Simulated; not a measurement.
# Screened interactions in TbO2 (Fm-3m)

Wanted: the parameters of a Hubbard-Kanamori model for TbO2 (Fm-3m).

Program: an electronic-structure code. Level of theory: non-magnetic LDA, then constrained RPA, plane waves, PAW. Results are calculated unless marked as measured.

### Step 1. The structure

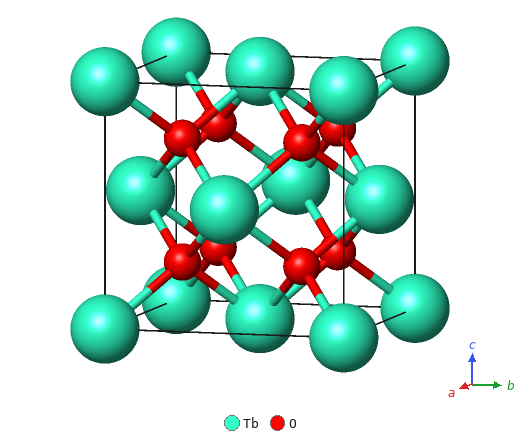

Start, viewed slightly off an axis; terbium teal, oxygen red. This picture shows the conventional cell, with its axes. Some periodic images of atoms are drawn too.

The cell and positions come from the Crystallography Open Database and are kept as given unless a step says otherwise. The program's search for lower electronic states was switched off, so nothing shows that the state found is the lowest. Spin-orbit coupling is left out unless a step names it. The default PAW set here is soft_2. Its files were made with PBE.

### Step 2. LDA bands and orbital weights

This step: DFT, LDA, plane waves, PAW.

input.yaml

```yaml
crystal:
  lattice:
    - [-2.61, -2.61, 0.0]
    - [-2.61, 0.0, -2.61]
    - [0.0, -2.61, -2.61]
  atoms:
    - { symbol: Tb, position: [0.0, 0.0, 0.0] }
    - { symbol: O, position: [0.25, 0.25, 0.25] }
    - { symbol: O, position: [0.75, 0.75, 0.75] }
kpoints:
  mp_grid: { grid: [12, 12, 12] }
  band_path:
    path:
      - [[0.0, 0.0, 0.0], [0.5, 0.0, 0.5], [0.625, 0.25, 0.625]]
      - [[0.375, 0.375, 0.75], [0.0, 0.0, 0.0], [0.5, 0.5, 0.5], [0.5, 0.25, 0.75], [0.5, 0.0, 0.5]]
    npoints: 10
hamiltonian:
  xc: lda
scf:
  occupations: { method: gaussian, width: 0.08 }
  n_extra_bands: 21
  max_iter: 150
  lower_state_search: "off"
output:
  eigenvalues: true
  fatbands: true
  write_density: true
  write_potential: true
  elf: true
  volumetric_format: npy
```

The run is started by

```bash
$ dft run input.yaml --threads 4 --pin off --max-ram 14745MiB --backend cpu --events-out ev --progress --plain --runs-dir out
```

Numbers of over 12 decimals in the logs are rounded to 6 here.

The program printed:

```text
Tb: projections on atomic orbitals take those of the free atom [Kr 4d10] 4f9 5s2 5p6 5d0 6s2, of charge +0.00 (hamiltonian.pseudopotentials.projection_atoms); the dataset's partial waves leave at most 4.5e-4 of an orbital's norm unspanned inside its sphere
scf.n_extra_bands = 21 over 16 filled bands (N_el = 31.0): the run solves 37 bands
Engine: dft, aarch64-unknown-linux-gnu
Pseudopotentials: kind: paw
Pseudopotential: Tb, paw, valence charge 19, recommended cutoff 420 eV (normal), Tb.paw
Pseudopotential: O, paw, valence charge 6, recommended cutoff 420 eV (normal), O.paw
Functional definition: SPW92
  exchange = slater_x
  correlation = pw_c
Crystal: 3 atoms, lattice volume = 35.559 Å³
Basis set: ecut = 420 eV, 725 PW (Γ)
Bands: 37, of which v1, the nominal top of the filled ones, is band 16 counted from 1 (15 counted from 0)
Symmetry: 48 space group operations
Space group: Fm-3m (ITA 225), of the structure as read, at distance tolerance 3.3e-5 Å
k-points: 72 of 1728
Non-local potential: Tb, projectors of the file, l = 0: 3, l = 1: 2, l = 2: 2, l = 3: 3
Non-local potential: O, projectors of the file, l = 0: 2, l = 1: 2, l = 2: 1
PAW form: soft (Blöchl's): semilocal exchange-correlation on the pseudo side does not see the compensation charge
PAW frozen core: Tb, regenerated for the run's functional, and the local potential with it (the file was generated under x = pbe(κ = 0.804, μ = 0.219515), c = pbe(β = 0.066725))
PAW frozen core: O, regenerated for the run's functional, and the local potential with it (the file was generated under x = pbe(κ = 0.804, μ = 0.219515), c = pbe(β = 0.066725))
PAW one-centre angular grid: Tb, 590 points (default); XC on 64 Gauss nodes
PAW one-centre angular grid: O, 110 points (default); XC on 64 Gauss nodes
Initial density: superposition of atomic densities (neutral atoms: chi_scale 0, normalization atom), corrected by the library's trained network
Initial wavefunctions: pseudopotential atomic-orbital guess
Functional: x = slater, c = lda
SCF iter   1: F=—  HF=-10843.176130 eV  |F-HF|=—  |Δ(HF+E_count)|=         —  Δρ=6.25e-2  dr2=1.27e0  ethr=1.77e-3  ⟨swp⟩=5.3  Hψ=12527  notcnv=0  defer=353
preconditioner: auto → LDOS  [metal: Δε(μ)=0.003 eV  Ē_g=23.285 eV  σ=0.080 eV  W_gap=0.02  n_scr=14 (ndim 8)  ℏωp=33.5 eV  f_vac=0.064  D(μ)=15.79/eV (n_scr^D=410)  β→1.0]
SCF iter   2: F=—  HF=-10843.088826 eV  |F-HF|=—  |Δ(HF+E_count)|=   8.73e-2  Δρ=1.62e-2  dr2=5.75e-2  ethr=1.77e-3  ⟨swp⟩=2.0  Hψ=3809  notcnv=0  defer=870
SCF iter   3: F=—  HF=-10843.079067 eV  |F-HF|=—  |Δ(HF+E_count)|=   9.76e-3  Δρ=1.57e-2  dr2=5.92e-2  ethr=1.86e-4  ⟨swp⟩=2.5  Hψ=3186  notcnv=0  defer=881
SCF iter   4: F=—  HF=-10843.064635 eV  |F-HF|=—  |Δ(HF+E_count)|=   1.44e-2  Δρ=2.91e-3  dr2=2.50e-3  ethr=1.86e-4  ⟨swp⟩=2.0  Hψ=1920  notcnv=0  defer=881
SCF iter   5: F=—  HF=-10843.064436 eV  |F-HF|=—  |Δ(HF+E_count)|=   1.99e-4  Δρ=7.38e-4  dr2=8.09e-5  ethr=8.07e-6  ⟨swp⟩=1.0  Hψ=2264  notcnv=0  defer=880
SCF iter   6: F=—  HF=-10843.064425 eV  |F-HF|=—  |Δ(HF+E_count)|=   1.10e-5  Δρ=3.32e-4  dr2=3.37e-5  ethr=2.61e-7  ⟨swp⟩=2.5  Hψ=2726  notcnv=0  defer=880
SCF iter   7: F=—  HF=-10843.064424 eV  |F-HF|=—  |Δ(HF+E_count)|=   9.10e-7  Δρ=2.16e-4  dr2=1.61e-5  ethr=1.09e-7  ⟨swp⟩=1.2  Hψ=1872  notcnv=0  defer=880
SCF iter   8: F=—  HF=-10843.064423 eV  |F-HF|=—  |Δ(HF+E_count)|=   8.37e-7  Δρ=1.16e-4  dr2=4.46e-6  ethr=5.20e-8  ⟨swp⟩=1.0  Hψ=1783  notcnv=0  defer=880
SCF iter   9: F=—  HF=-10843.064423 eV  |F-HF|=—  |Δ(HF+E_count)|=   3.22e-7  Δρ=3.06e-5  dr2=3.17e-7  ethr=1.44e-8  ⟨swp⟩=1.0  Hψ=1783  notcnv=0  defer=880
SCF iter  10: F=-10843.064423 eV  HF=-10843.064423 eV  |F-HF|=1.48e-8  |Δ(HF+E_count)|=   2.10e-8  Δρ=6.25e-6  dr2=1.34e-8  ethr=3.23e-10  ⟨swp⟩=7.6  Hψ=12894  notcnv=0
SCF 1 converged in 10 iterations: F = -10843.064423 eV  dr2 = 1.34e-8
  greatest PAW one-centre occupation: 0.995 electrons in one spin orbital (limit 2), on the Tb atom at site 0 (counted from 0), in its partial waves of l = 0
NSCF: frozen V_eff on 62 k-points
SCF converged after 10 iterations
Free energy (F): -10843.064423 eV
Harris-Foulkes:  -10843.064423 eV  (|F-HF|=1.48e-8)
Internal energy: -10842.995901 eV  (E = F + TS)
E sigma→0 (E₀):  -10843.030162 eV
Entropy (-TS):   -0.068522 eV (-22.841 meV/atom)
Fermi energy:    12.329328 eV
--- Per-component energies (eV) ---
  E_band       = 80.040506
  E_kinetic    = 714.489003
  E_local      = -3028.341521  (includes V_loc(G=0)·N_el)
  E_nonlocal   = 758.582322
  E_hartree    = 1190.405659
  E_xc         = -338.138957
  E_vxc        = -398.022090  (∫ρ·V_xc dr)
  E_paw        = -6790.819734  (= ΣΔE_a)
  E_vpaw       = -347.489007  (= ΣTr[D̂ρ^β])
  E_aug_tail   = 0.004884  (compensation charges beyond the density's cutoff)
  E_ewald      = -3350.798673
  E_core_change = 1.621114  (= ΣΔE_core)
  E_smearing   = -0.068522  (= −TS)
  E_closure    = 0.000000  (closes the sum)
  Σ components = -10843.064423   (vs F -10843.064423, Δ=0.00e0)
--- Band table (eV; the first three rows and the last of 72) ---
  k-point 0: bands = [... 12 lower, 12.2248, 12.2356, 12.2356, 12.2356, 13.0360, 13.0360, 13.0360, 18.4072, ... 17 higher]
  k-point 1: bands = [... 12 lower, 12.2351, 12.2351, 12.2357, 12.2359, 12.9548, 12.9836, 12.9836, 18.5063, ... 17 higher]
  k-point 2: bands = [... 12 lower, 12.2320, 12.2320, 12.2367, 12.2691, 12.7658, 12.8682, 12.8682, 18.7420, ... 17 higher]
  k-point 71: bands = [... 12 lower, 12.1703, 12.2069, 12.2069, 12.3402, 12.3843, 12.3843, 13.1215, 18.3364, ... 17 higher]
```

The job ended after 2.2 s (4 threads of Arm Neoverse V2, shared host; peak memory 0.38 GiB).

The electronic bands at the labelled points (eV, zero at the Fermi level):

| point | band 13 | band 14 | band 15 | band 16 | band 17 | band 18 | band 19 | band 20 |
| --- | --- | --- | --- | --- | --- | --- | --- | --- |
| Γ | -0.10 | -0.09 | -0.09 | -0.09 | 0.71 | 0.71 | 0.71 | 6.08 |
| X | -0.23 | -0.15 | -0.15 | -0.05 | 0.16 | 0.16 | 0.89 | 5.27 |
| U | -0.16 | -0.13 | -0.10 | -0.03 | 0.03 | 0.13 | 0.75 | 5.71 |
| jump to K | -0.16 | -0.13 | -0.10 | -0.03 | 0.03 | 0.13 | 0.75 | 5.71 |
| Γ | -0.10 | -0.09 | -0.09 | -0.09 | 0.71 | 0.71 | 0.71 | 6.08 |
| L | -0.24 | -0.14 | -0.14 | -0.09 | 0.27 | 0.42 | 0.42 | 6.84 |
| W | -0.16 | -0.12 | -0.12 | 0.01 | 0.06 | 0.06 | 0.79 | 6.01 |
| X | -0.23 | -0.15 | -0.15 | -0.05 | 0.16 | 0.16 | 0.89 | 5.27 |

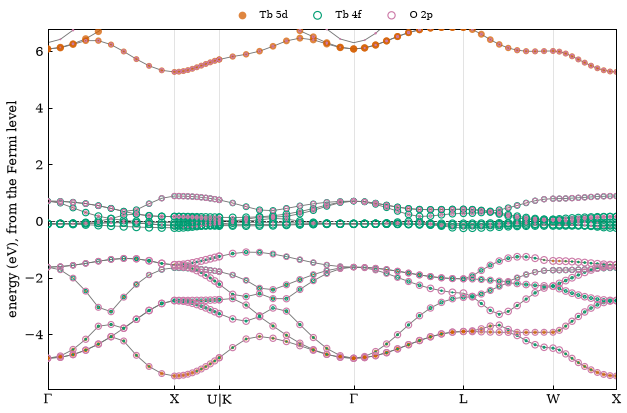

Electronic bands along the path; dots are coloured as in the legend, and their area grows with the weight.

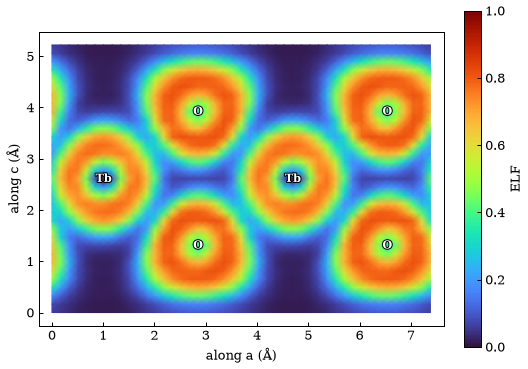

ELF in the ac plane of a cell with a along [110], b along [-110] and c along [001] of the cube at fractional y = 0.000, with atoms of Tb and O within 0.2 Å of it. It is the smooth field of the valence electrons, not physical close to the nuclei. The map starts off the cell's origin, so that atoms lie inside it.

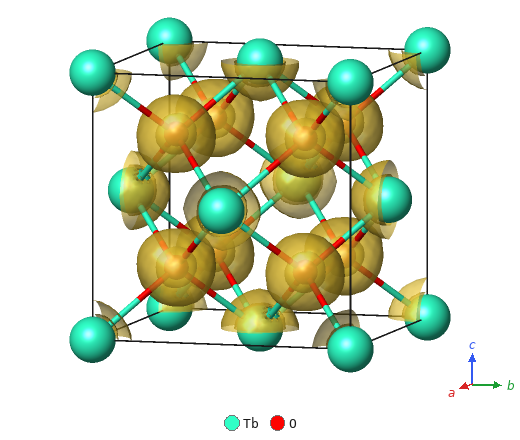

Surface of ELF = 0.74.

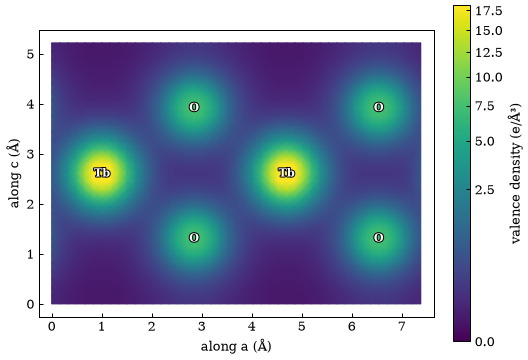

Valence density in the ac plane of a cell with a along [110], b along [-110] and c along [001] of the cube at fractional y = 0.000, with atoms of Tb and O within 0.2 Å of it. It is the smooth field of the valence electrons, not physical close to the nuclei. The map starts off the cell's origin, so that atoms lie inside it. The colour scale is stretched toward low values.

### Step 3. Constrained RPA: Tb f, bands v4 to c3, 6×6×6 mesh, medium accuracy

Constrained RPA screens the interaction with every transition except those inside the target bands, which a later many-body model would treat itself.

This step: constrained RPA on LDA, plane waves, PAW.

input.yaml, the sections that differ from step 2:

```yaml
kpoints:
  mp_grid: { grid: [12, 12, 12] }
output:
  crpa:
    kmesh: [6, 6, 6]
    target_bands: [v4, c3]
    projections: [{ species: Tb, l: f, shell: 4 }]
  local_orbitals:
    kmesh: [6, 6, 6]
    orbitals: [{ species: Tb, l: f, shell: 4 }]
    window: { bands: [v4, c3] }
    seedname: lo
# crystal, hamiltonian, scf: as in step 2
```

The program printed:

```text
[...]
Crystal: 3 atoms, lattice volume = 35.559 Å³
Basis set: ecut = 420 eV, 725 PW (Γ)
Bands: 37, of which v1, the nominal top of the filled ones, is band 16 counted from 1 (15 counted from 0)
[... 1 set-up line as in the run before ...]
[...]
k-points: 72 of 1728
[...]
SCF iter   1: F=—  HF=-10843.176130 eV  |F-HF|=—  |Δ(HF+E_count)|=         —  Δρ=6.25e-2  dr2=1.27e0  ethr=1.77e-3  ⟨swp⟩=5.3  Hψ=12527  notcnv=0  defer=352
[...]
SCF iter  10: F=-10843.064423 eV  HF=-10843.064423 eV  |F-HF|=1.46e-8  |Δ(HF+E_count)|=   2.10e-8  Δρ=6.22e-6  dr2=1.33e-8  ethr=3.23e-10  ⟨swp⟩=7.6  Hψ=12886  notcnv=0
SCF 1 converged in 10 iterations: F = -10843.064423 eV  dr2 = 1.33e-8
[...]
NSCF: frozen V_eff on 19 k-points
[...]
cRPA screening: q 1/216
cRPA screening: q 2/216
cRPA screening: q 10/216 (q-point 3)
cRPA screening: q 18/216 (q-point 4)
cRPA screening: q 22/216 (q-point 8)
cRPA screening: q 28/216 (q-point 9)
cRPA screening: q 52/216 (q-point 10)
cRPA screening: q 76/216 (q-point 11)
cRPA screening: q 100/216 (q-point 12)
cRPA screening: q 112/216 (q-point 15)
cRPA screening: q 118/216 (q-point 16)
cRPA screening: q 142/216 (q-point 17)
cRPA screening: q 154/216 (q-point 22)
cRPA screening: q 157/216 (q-point 52)
cRPA screening: q 181/216 (q-point 53)
cRPA screening: q 205/216 (q-point 59)
SCF converged after 10 iterations
Free energy (F): -10843.064423 eV
[...]
Internal energy: -10842.995901 eV  (E = F + TS)
E sigma→0 (E₀):  -10843.030162 eV
Entropy (-TS):   -0.068522 eV (-22.841 meV/atom)
Fermi energy:    12.329327 eV
[...]
--- Band table (eV; the first three rows and the last of 72) ---
  k-point 0: bands = [... 12 lower, 12.2248, 12.2356, 12.2356, 12.2356, 13.0360, 13.0360, 13.0360, 18.4072, ... 17 higher]
  k-point 1: bands = [... 12 lower, 12.2351, 12.2351, 12.2357, 12.2359, 12.9548, 12.9836, 12.9836, 18.5063, ... 17 higher]
  k-point 2: bands = [... 12 lower, 12.2320, 12.2320, 12.2367, 12.2691, 12.7658, 12.8682, 12.8682, 18.7420, ... 17 higher]
  k-point 71: bands = [... 12 lower, 12.1703, 12.2069, 12.2069, 12.3402, 12.3843, 12.3843, 13.1215, 18.3364, ... 17 higher]
--- cRPA (band scheme, projected local orbitals): target bands 13..19 (1-based), 7 Wannier function(s), 6×6×6 mesh, 38 bands' worth read of 43 solved, ecut_chi 136.0 eV, v(q+G=0) probe_charge, pair densities all_electron ---
  bands read: the sum over 38 bands ends inside a degenerate multiplet in 19 slots, whose members it reads at an even weight; the widest, k=0: bands 38 to 40 (counted from 1) at 1/3 each
  χ-basis size per q: N_G = 116..138
  window electrons = 7.0000, filled by tetrahedron_uncorrected; constrained ε̄⁻¹(q = 0, 0) head = 0.107207; min gauge Gram eig = 0.4433
  Kanamori averages over each shell's own Wannier functions (sites counted from 0, functions from 1):
    Site 0, 4F, 7 of 7 f orbitals (Wannier functions 1, 2, 3, 4, 5, 6, 7; wannier90's mr 1, 2, 3, 4, 5, 6, 7):
      screened: U = 3.2128 eV, U' = 2.0347 eV, J = 0.5437 eV
      screened f-shell averages: U_bar = F0 = 2.2030 eV, J_bar = 0.7120 eV
      screened, to within: U = 7.9e-3 eV, U' = 7.8e-3 eV, J = 8.3e-4 eV
      screened f-shell averages, to within: U_bar = 6.4e-3 eV, J_bar = 1.1e-3 eV
      bare: V = 27.8381 eV, V' = 26.1583 eV, J = 0.7447 eV
      bare f-shell averages: V_bar = F0 = 26.3983 eV, J_bar = 0.9846 eV
  Hermiticity witness max|P − P†| over intra, direct and exchange elements: 2.13e-14 eV (screened), 7.11e-15 eV (bare)
  Reality witness max|Im| over intra, direct and exchange elements: 7.37e-18 eV (screened), 8.91e-19 eV (bare)
```

The job ended after 9.5 min (4 threads; peak memory 0.67 GiB).

This step gave:

```
U                                                 : 3.213 eV
U prime (inter-orbital)                           : 2.035 eV
J                                                 : 0.5437 eV
bare V                                            : 27.84 eV
bare J                                            : 0.7447 eV
stated bound on U                                 : 0.007845 eV
U over bare V                                     : 0.1154
electrons in the window                           : 7.000
head of the constrained inverse dielectric matrix : 0.1072
least eigenvalue of the projection's overlap      : 0.4433
target functions                                  : 7
bands in the sums                                 : 38
r.m.s. miss of the model bands                    : 0.001341 eV
width of the target bands                         : 1.127 eV
weight of the projected orbitals in the window    : 0.8609
```

On the Tb f shell, screening brings the on-site interaction from 27.8 eV down to U = 3.21 eV.

Kanamori averages over each shell's functions. Crpa shells, by row:

```
site  element  shell  orbitals  U (eV)  U' (eV)  J (eV)  bare V (eV)  bare V' (eV)  bare J (eV)  bound on U (eV)
   1       Tb     4F         7   3.213    2.035  0.5437        27.84         26.16       0.7447         0.007845
```

Density-density elements U_iijj, eV. U matrix, by row:

```csv
orbital,Tb1 fz3,Tb1 fxz2,Tb1 fyz2,Tb1 fz(x2-y2),Tb1 fxyz,Tb1 fx(x2-3y2),Tb1 fy(3x2-y2)
Tb1 fz3,3.101,2.47,2.47,2.137,1.766,1.682,1.682
Tb1 fxz2,2.47,3.523,2.147,2.28,1.87,1.794,1.823
Tb1 fyz2,2.47,2.147,3.523,2.28,1.87,1.823,1.794
Tb1 fz(x2-y2),2.137,2.28,2.28,3.227,1.932,2.205,2.205
Tb1 fxyz,1.766,1.87,1.87,1.932,2.134,1.828,1.828
Tb1 fx(x2-3y2),1.682,1.794,1.823,2.205,1.828,3.491,2.843
Tb1 fy(3x2-y2),1.682,1.823,1.794,2.205,1.828,2.843,3.491
```

Exchange elements U_ijji, eV. J matrix, by row:

```csv
orbital,Tb1 fz3,Tb1 fxz2,Tb1 fyz2,Tb1 fz(x2-y2),Tb1 fxyz,Tb1 fx(x2-3y2),Tb1 fy(3x2-y2)
Tb1 fz3,-,0.388,0.388,0.879,0.675,0.433,0.433
Tb1 fxz2,0.388,-,0.712,0.61,0.469,0.536,0.549
Tb1 fyz2,0.388,0.712,-,0.61,0.469,0.549,0.536
Tb1 fz(x2-y2),0.879,0.61,0.61,-,0.345,0.705,0.705
Tb1 fxyz,0.675,0.469,0.469,0.345,-,0.551,0.551
Tb1 fx(x2-3y2),0.433,0.536,0.549,0.705,0.551,-,0.325
Tb1 fy(3x2-y2),0.433,0.549,0.536,0.705,0.551,0.325,-
```

Projected local orbitals of the target window. The electronic bands at the labelled points (eV, zero at the Fermi level; # counts the bands kept):

```csv
point,#1,#2,#3,#4,#5,#6,#7
Γ,-0.10,-0.09,-0.09,-0.09,0.71,0.71,0.71
X,-0.23,-0.15,-0.15,-0.05,0.16,0.16,0.89
U,-0.16,-0.13,-0.09,-0.03,0.02,0.13,0.75
jump to K,-0.16,-0.13,-0.09,-0.03,0.02,0.13,0.75
Γ,-0.10,-0.09,-0.09,-0.09,0.71,0.71,0.71
L,-0.24,-0.14,-0.14,-0.09,0.27,0.42,0.42
W,-0.16,-0.12,-0.12,0.01,0.05,0.05,0.79
X,-0.23,-0.15,-0.15,-0.05,0.16,0.16,0.89
```

The same for Kohn-Sham, solved directly:

```
point     #1     #2     #3     #4    #5    #6    #7
    Γ  -0.10  -0.09  -0.09  -0.09  0.71  0.71  0.71
    X  -0.23  -0.15  -0.15  -0.05  0.16  0.16  0.89
    U  -0.16  -0.13  -0.10  -0.03  0.03  0.13  0.75
    K  -0.16  -0.13  -0.10  -0.03  0.03  0.13  0.75
    Γ  -0.10  -0.09  -0.09  -0.09  0.71  0.71  0.71
    L  -0.24  -0.14  -0.14  -0.09  0.27  0.42  0.42
    W  -0.16  -0.12  -0.12   0.01  0.06  0.06  0.79
    X  -0.23  -0.15  -0.15  -0.05  0.16  0.16  0.89
```

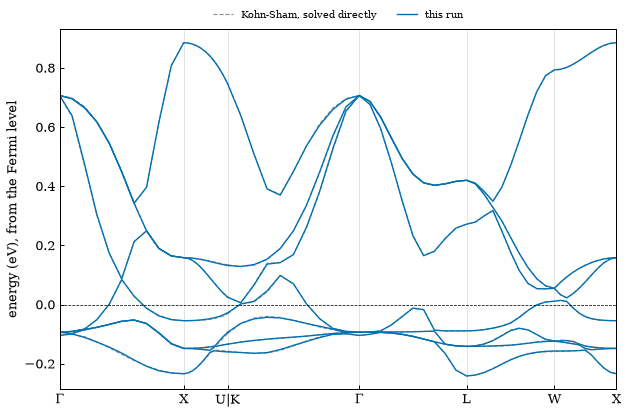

Electronic bands along the path; dashed: Kohn-Sham, solved directly.

Onsite levels, by row:

| orbital | level less Fermi level (eV) |
| --- | --- |
| Tb1 fz3 | 0.0846 |
| Tb1 fxz2 | 0.0187 |
| Tb1 fyz2 | 0.0187 |
| Tb1 fz(x2-y2) | -0.0209 |
| Tb1 fxyz | 0.3583 |
| Tb1 fx(x2-3y2) | 0.045 |
| Tb1 fy(3x2-y2) | 0.045 |

Largest distinct elements between sites. Hoppings, by row:

| from | to | cell | distance (Å) | t (eV) |
| --- | --- | --- | --- | --- |
| Tb1 fxyz | Tb1 fxyz | 0 -1 1 | 3.691 | -0.0668 |
| Tb1 fy(3x2-y2) | Tb1 fy(3x2-y2) | 0 0 1 | 3.691 | 0.0497 |
| Tb1 fz3 | Tb1 fz3 | 0 0 -1 | 3.691 | 0.0478 |
| Tb1 fz3 | Tb1 fz3 | -1 1 1 | 5.22 | 0.0417 |
| Tb1 fz3 | Tb1 fy(3x2-y2) | 0 0 1 | 3.691 | -0.0414 |
| Tb1 fxyz | Tb1 fxyz | -1 -1 1 | 5.22 | 0.0393 |
| Tb1 fyz2 | Tb1 fxz2 | -1 0 0 | 3.691 | 0.0387 |
| Tb1 fyz2 | Tb1 fyz2 | 1 0 0 | 3.691 | 0.0383 |
| Tb1 fx(x2-3y2) | Tb1 fxz2 | 0 0 -1 | 3.691 | -0.0318 |
| Tb1 fz(x2-y2) | Tb1 fyz2 | 0 0 1 | 3.691 | 0.031 |
| Tb1 fz3 | Tb1 fxyz | -1 0 0 | 3.691 | -0.0294 |
| Tb1 fyz2 | Tb1 fy(3x2-y2) | -1 0 0 | 3.691 | 0.0271 |

### Step 4. What came out

```yaml
tb_f: U 3.21 eV, U′ 2.03 eV, J 0.54 eV, bare V 27.8 eV
method: constrained RPA on non-magnetic LDA, 6×6×6 mesh, static; search for lower states off
```

What this shows: For Tb f, screening cuts the on-site interaction from 27.84 eV to 3.21 eV (12 %), while J goes only from 0.74 eV to 0.54 eV: the monopole is screened far more than the multipoles. U − 2J differs from U′ by +0.09 eV, so the Kanamori relation holds well. U is 2.9 times the width of the target bands. The parent state is non-magnetic and the interaction static (zero frequency); U depends on the window and the orbitals, so it belongs to this model alone. The bands cross the Fermi level under this constraint, which need not be the crystal's state: magnetic order, correlation or a lattice distortion may open a gap.

[Paths, hosts, dates, memory and timing lines, banners, echoed tables and standing remarks are left out of the program output.]

[Logs are printed without paths, hosts, clocks, repeated set-up lines and the standing remarks that a program may print on its own settings, such as how far it seeks lower states.]

[Runs of the session that timed out or met a known fault of the program may be left out.]

[Hosts, paths, dates, database ids (printed as entryN), source tags and the programs' standing remarks are cut or masked in the printed files.]
